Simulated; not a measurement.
**Single-point calculation of Si**

System: Si (Fd-3m, 2 atoms in the cell).
Method: DFT, PBE, dispersion d3bj, plane waves, PAW, spin-polarised.

The structure derives from an entry of the Crystallography Open Database.

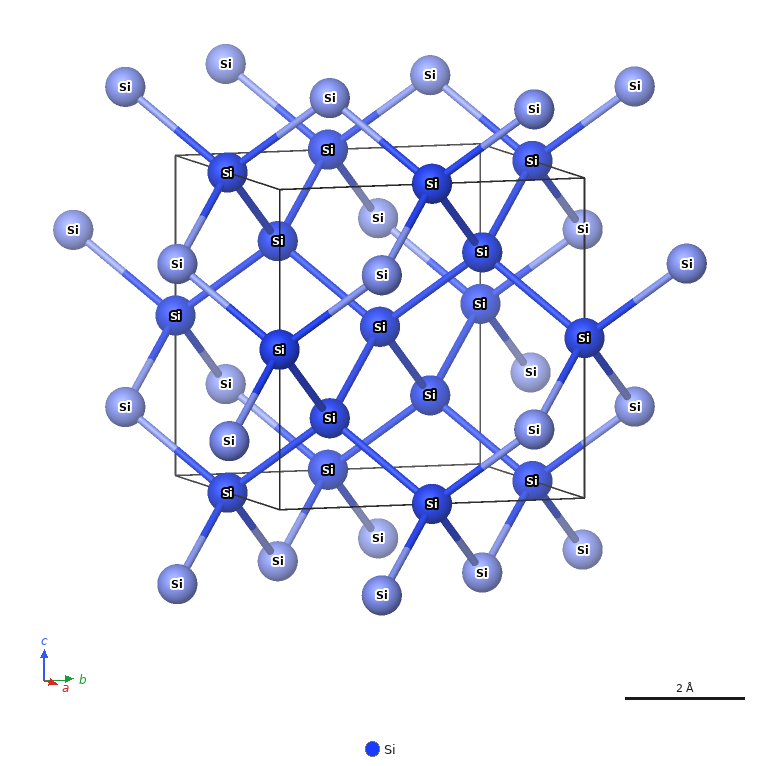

**Figure 1.** The input geometry (ball-and-stick view of the cell 4 times as large as that of the calculation, set on its symmetry axes, seen slightly off an axis; neighbours outside the cell are drawn fainter). An atom can appear more than once, as a periodic image.

Key numbers:

- outcome: converged
- space group (tolerance 0.01 Å): Fd-3m (227)
- electrons treated: 8
- free energy: −1272.2430 eV
- Fermi energy: 6.568 eV
- gap on the k-point mesh: 0.57 eV
- net moment of the cell: 0.00 μB
- integrated absolute moment: 0.00 μB
- pressure: 0.00 GPa
- largest force (length of the vector): under 0.001 eV/Å
- hardware: 4 threads of Arm Neoverse V2, 24 GiB of memory available, shared host
- wall time: 0.95 s (CPU time 3.2 s)
- peak memory: 0.28 GiB

Settings chosen away from the usual ones: magnetization set to {"spin_polarized": true}; scf.convergence.dr2_threshold set to 1e-08; basis.xc_grid set to 1. Warnings of the run: some starting moments were not kept; the SCF threshold is looser than advised for the printed stress.

The input:
```yaml
crystal:
  lattice:
    - [0.0, 2.7107602152, 2.7107602152]
    - [2.7107602152, 0.0, 2.7107602152]
    - [2.7107602152, 2.7107602152, 0.0]
  atoms:
    - { symbol: Si, position: [0.5, 0.5, 0.5], spin: 0.5 }
    - { symbol: Si, position: [0.75, 0.75, 0.75], spin: 0.5 }
basis:
  ecutwfc: 420
  xc_grid: 1
kpoints:
  mp_grid: { grid: [10, 10, 10] }
hamiltonian:
  xc: pbe
  dispersion: d3bj
scf:
  occupations: { method: gaussian, width: 0.02 }
  convergence: { dr2_threshold: 1.0e-08 }
output:
  forces: true
  eigenvalues: true
  stress: true
magnetization:
  spin_polarized: true
```

Run as:
```bash
dft run input.yaml --threads 4 --pin off --max-ram 10240MiB --backend cpu --events-out ev --progress --plain --runs-dir out
```

What the program printed:
```
Warning: output.stress: scf.convergence.dr2_threshold = 1e-8 eV is looser than the 2e-10 eV advised for a printed stress (1e-10 eV for each atom of the cell: 2). What an SCF threshold leaves in a stress goes as its square root, and in the free energy as the threshold itself, and one threshold admits the most on a small cell: of the crystals measured, under no hybrid functional and no lock of the moments, on runs that ended without the residual-converged pass, on stresses that held no estimate of that error, the worst erred by over 100 MPa in a component at 1e-7 eV an atom and by under 5 at 1e-10. Set scf.convergence.dr2_threshold to 2e-10 eV or tighter. The threshold is an SCF's pass mark: one that does not reach it within its budget of iterations ends unconverged, or closes short of it on a stop that the run arms, and scf.convergence.dr2_threshold's page says what that costs each kind of run
Engine: dft, aarch64-unknown-linux-gnu
Pseudopotentials: kind: paw
Pseudopotential: Si, paw, valence charge 4, recommended cutoff 420 eV (normal), Si.paw
Functional definition: PBE
  parameter kappa = 0.804
  parameter beta = 0.06672455060314922
  exchange = pbe_x(kappa = kappa, mu = beta*pi^2/3)
  correlation = pbe_c(beta = beta)
Crystal: 2 atoms, lattice volume = 39.839 Å³
Basis set: ecut = 420 eV, 749 PW (Γ)
Bands: 9, of which v1, the nominal top of the filled ones, is band 4 counted from 1 (3 counted from 0)
Symmetry: 48 space group operations
Space group: Fd-3m (ITA 227), of the structure as read, at distance tolerance 3.4e-5 Å
Magnetic group: BNS 227.128 (UNI 1630), of the structure as read, at distance tolerance 3.4e-5 Å
k-points: 47 of 1000
Non-local potential: Si, projectors of the file, l = 0: 2, l = 1: 2, l = 2: 2
PAW form: soft (Blöchl's): semilocal exchange-correlation on the pseudo side does not see the compensation charge
PAW one-centre angular grid: Si, 110 points (default); XC on 64 Gauss nodes
Initial density: superposition of atomic densities (chi_scale 0.1, normalization cell)
Starting moments: Σ|m| = 1 μB on 2 of 2 sites
Initial wavefunctions: pseudopotential atomic-orbital guess
Functional: x = pbe(κ = 0.804, μ = 0.2195149727645171), c = pbe(β = 0.06672455060314922)
SCF iter   1: F=—  HF=-1272.288436 eV  |F-HF|=—  |Δ(HF+E_count)|=         —  Δρ=2.99e-2 (↑2.45e-2 ↓2.99e-2)  dr2=7.81e-1  dr2_m=7.62e-2  M=0.000 μB ∫|m|=0.021 μB  β_m=0.30  ethr=3.10e-3  ⟨swp⟩=6.2  Hψ=7266  notcnv=0
preconditioner: auto → none  [insulator: Δε(μ)=0.359 eV  Ē_g=10.444 eV  σ=0.020 eV  W_gap=1.00  n_scr=8 (ndim 8)  ℏωp=16.6 eV  f_vac=0.000  D(μ)=0.00/eV (n_scr^D=0)  ε∞_Penn≈3.5]
SCF iter   2: F=—  HF=-1272.245494 eV  |F-HF|=—  |Δ(HF+E_count)|=   4.29e-2  Δρ=2.03e-2 (↑1.66e-2 ↓2.03e-2)  dr2=3.27e-1  dr2_m=3.78e-2  M=0.000 μB ∫|m|=0.010 μB  β_m=0.30  ethr=3.10e-3  ⟨swp⟩=1.0  Hψ=1598  notcnv=0
SCF iter   3: F=—  HF=-1272.213804 eV  |F-HF|=—  |Δ(HF+E_count)|=   3.17e-2  Δρ=7.57e-3 (↑7.57e-3 ↓6.93e-3)  dr2=4.80e-3  dr2_m=1.79e-2  M=0.000 μB ∫|m|=0.007 μB  β_m=0.30  ethr=3.10e-3  ⟨swp⟩=3.0  Hψ=1503  notcnv=0
SCF iter   4: F=—  HF=-1272.228287 eV  |F-HF|=—  |Δ(HF+E_count)|=   1.45e-2  Δρ=5.06e-3 (↑5.06e-3 ↓4.88e-3)  dr2=8.13e-4  dr2_m=8.75e-3  M=0.000 μB ∫|m|=0.005 μB  β_m=0.30  ethr=6.00e-5  ⟨swp⟩=2.5  Hψ=1198  notcnv=0  defer=94
SCF iter   5: F=—  HF=-1272.235757 eV  |F-HF|=—  |Δ(HF+E_count)|=   7.47e-3  Δρ=3.43e-3 (↑3.43e-3 ↓3.42e-3)  dr2=4.66e-6  dr2_m=4.27e-3  M=0.000 μB ∫|m|=0.004 μB  β_m=0.30  ethr=1.02e-5  ⟨swp⟩=2.6  Hψ=1238  notcnv=0  defer=94
SCF iter   6: F=—  HF=-1272.239410 eV  |F-HF|=—  |Δ(HF+E_count)|=   3.65e-3  Δρ=2.40e-3 (↑2.40e-3 ↓2.39e-3)  dr2=1.74e-6  dr2_m=2.10e-3  M=0.000 μB ∫|m|=0.003 μB  β_m=0.30  ethr=5.83e-8  ⟨swp⟩=2.0  Hψ=1221  notcnv=0  defer=92
Mixer restart at iter 6: flushing history
spin-set hold released at iteration 6 (site moments contracting): the magnetisation degrees of freedom join the quasi-Newton model from the next iteration; the mixer history was flushed
SCF iter   7: F=—  HF=-1272.241206 eV  |F-HF|=—  |Δ(HF+E_count)|=   1.80e-3  Δρ=1.68e-3 (↑1.68e-3 ↓1.68e-3)  dr2=9.10e-7  dr2_m=1.03e-3  M=0.000 μB ∫|m|=0.002 μB  β_m=0.65  ethr=2.18e-8  ⟨swp⟩=2.0  Hψ=1128  notcnv=0  defer=92
SCF iter   8: F=—  HF=-1272.242952 eV  |F-HF|=—  |Δ(HF+E_count)|=   1.75e-3  Δρ=1.94e-5 (↑1.94e-5 ↓1.91e-5)  dr2=5.63e-9  dr2_m=1.34e-7  M=0.000 μB ∫|m|=0.000 μB  β_m=0.82  ethr=1.25e-10  ⟨swp⟩=8.6  Hψ=6088  notcnv=0
SCF iter   9: F=—  HF=-1272.242953 eV  |F-HF|=—  |Δ(HF+E_count)|=   4.57e-7  Δρ=5.97e-6 (↑5.83e-6 ↓5.97e-6)  dr2=2.78e-10  dr2_m=1.26e-8  M=0.000 μB ∫|m|=0.000 μB  β_m=0.91  ethr=7.04e-11  ⟨swp⟩=6.0  Hψ=4383  notcnv=0
SCF iter  10: F=—  HF=-1272.242953 eV  |F-HF|=—  |Δ(HF+E_count)|=   5.23e-8  Δρ=5.89e-7 (↑5.89e-7 ↓5.43e-7)  dr2=1.20e-11  dr2_m=1.16e-10  M=0.000 μB ∫|m|=0.000 μB  β_m=0.96  ethr=3.48e-12  ⟨swp⟩=4.1  Hψ=2365  notcnv=0
SCF iter  11: F=-1272.242953 eV  HF=-1272.242953 eV  |F-HF|=1.82e-12  |Δ(HF+E_count)|=  3.71e-10  Δρ=9.49e-8 (↑3.19e-8 ↓9.49e-8)  dr2=4.04e-12  dr2_m=1.29e-12  M=0.000 μB ∫|m|=0.000 μB  ethr=1.00e-12  ⟨swp⟩=3.0  Hψ=1974  notcnv=0
SCF 1 converged in 11 iterations: F = -1272.242953 eV  dr2 = 4.04e-12
  greatest PAW one-centre occupation: 0.635 electrons in one spin orbital (limit 2), on the Si atom at site 1 (counted from 0), in its partial waves of l = 0
```

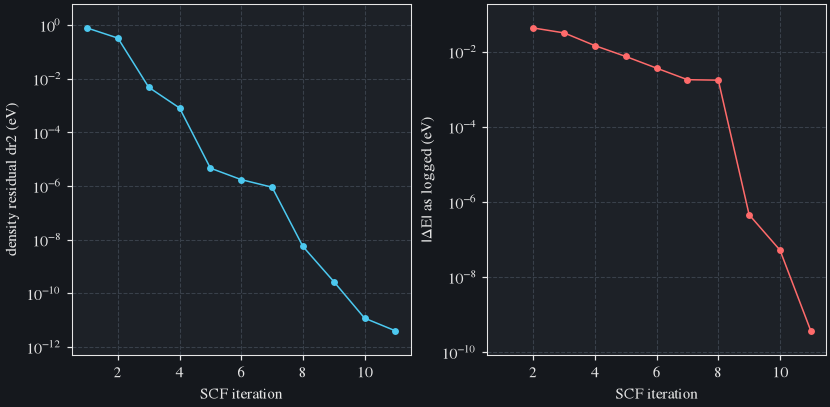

**Figure 2.** Convergence of the self-consistent field: density residual dr2 and size of the energy change against the SCF iteration. The residual falls at every step.

```
WARN: the starting moments were not kept: the SCF closed with an absolute magnetisation of 1.4e-6 μB, where they sum to 1 μB in size (2 sites). That is at most 0.1 of that sum. Measured as dr2_m measures the in/out step, that magnetisation stands 2.2e-13 eV from none, at or under the dr2_threshold of 1.0e-8 eV: it is no larger than a step whose dr2_m would equal this threshold. The system may hold no moment; this SCF shows only that its start led to no more than that. To try another start: raise the starting moments (crystal.atoms[].spin, magnetization.per_species, magnetization.initial_magnetization, or on a non-collinear deck that types none of these the spinor_matrix: blocks that start its atoms; where the total moment is fixed, keep their sum and leave initial_magnetization as it is; typed ones take the place of any that the run laid by itself, positive ones on a crystal's lanthanoids without a Hubbard term where scf.initial_density.shell_occupations: [] is typed) or, if the notice of its spin-set hold's release reads "site moments contracting" or "site moments show no strong build", lengthen the hold (scf.mixing.spin_hold: { on: { confirm: 4 } }). Each may lead to a state that holds a moment. A second SCF, from the converged charge density, with the starting moments and any scf.initial_density.shell_occupations laid on it anew, would have followed, and was not run: the deck does not ask for one (magnetization.retry_lost_moments is false, the default). To let it run, set magnetization.retry_lost_moments: true and run the deck again, where that key's refused combinations let it; where memory then withholds it, that run's warning says so.
SCF converged after 11 iterations
Magnetization: 0.0000 μB (4.0000 up, 4.0000 down)
Absolute magnetization: 0.0000 μB (∫|ρ↑−ρ↓|, with the PAW one-centre terms)
Spin contamination: 0.0000 ħ² per cell (⟨S²⟩ above its minimum at these occupations)
Per-site moments (μB) at R_I (Å): [(-2.0373750617135334e-7, 0.9683797240966909), (-2.037375060883168e-7, 0.9683797240966909)]
Free energy (F): -1272.242953 eV
Harris-Foulkes:  -1272.242953 eV  (|F-HF|=1.82e-12)
Internal energy: -1272.242953 eV  (E = F + TS)
E sigma→0 (E₀):  -1272.242953 eV
Fermi energy:    6.568143 eV
--- Per-component energies (eV) ---
  E_band       = 9.635790
  E_kinetic    = 81.019158
  E_local      = -54.515657  (includes V_loc(G=0)·N_el)
  E_nonlocal   = 52.094787
  E_hartree    = 14.854752
  E_xc         = -110.512766
  E_vxc        = -93.665099  (∫ρ·V_xc dr)
  E_paw        = -1025.632854  (= ΣΔE_a)
  E_vpaw       = -5.006929  (= ΣTr[D̂ρ^β])
  E_aug_tail   = 0.000012  (compensation charges beyond the density's cutoff)
  E_ewald      = -228.918756
  E_disp       = -0.631629  (pairwise vdW)
  E_smearing   = -0.000000  (= −TS)
  E_closure    = -0.000000  (closes the sum)
  Σ components = -1272.242953   (vs F -1272.242953, Δ=0.00e0)
--- Forces (eV/Å), atoms counted from 1 ---
  atom   1  Si     0.00000000     0.00000000     0.00000000
  atom   2  Si    -0.00000000    -0.00000000     0.00000000
  max |Σ_I F_I| component: 3.70e-17 eV/Å
--- Stress (GPa, compression-positive) ---
        0.000351       0.000000       0.000000
        0.000000       0.000351      -0.000000
       -0.000000       0.000000       0.000351
  P = ⅓ Tr σ = 0.0004 GPa (0.004 kbar)
--- Band table (eV; the first three rows and the last of 94) ---
  k-point 0 ↑: bands = ["-5.7134", "6.2832", "6.2832", "6.2832", "8.8460", "8.8460", "8.8460", "9.7057", "14.0049"]
  k-point 1 ↑: bands = ["-5.5819", "5.1370", "6.0836", "6.0836", "8.8671", "9.1397", "9.1397", "10.6181", "13.6470"]
  k-point 2 ↑: bands = ["-5.1937", "3.2687", "5.7010", "5.7010", "8.5182", "9.6491", "9.6491", "12.3777", "13.3321"]
  k-point 46 ↓: bands = ["-1.4017", "-1.4017", "2.4884", "2.4884", "9.7145", "9.7145", "12.2234", "12.2234", "16.8858"]
```

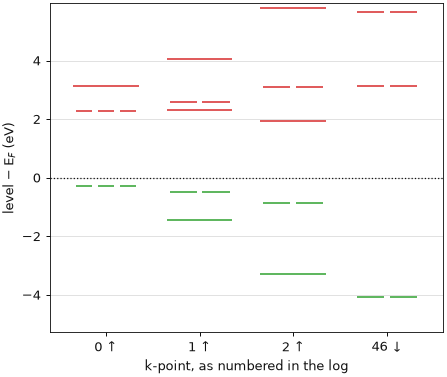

**Figure 3.** Kohn–Sham levels near the Fermi level (dotted) at the few k-points that the log prints; levels within 0.02 eV of each other stand side by side. Among these points the highest filled and lowest empty levels are 2.24 eV apart; the gap on the full mesh, 0.57 eV, has an edge at a point that isn't printed.
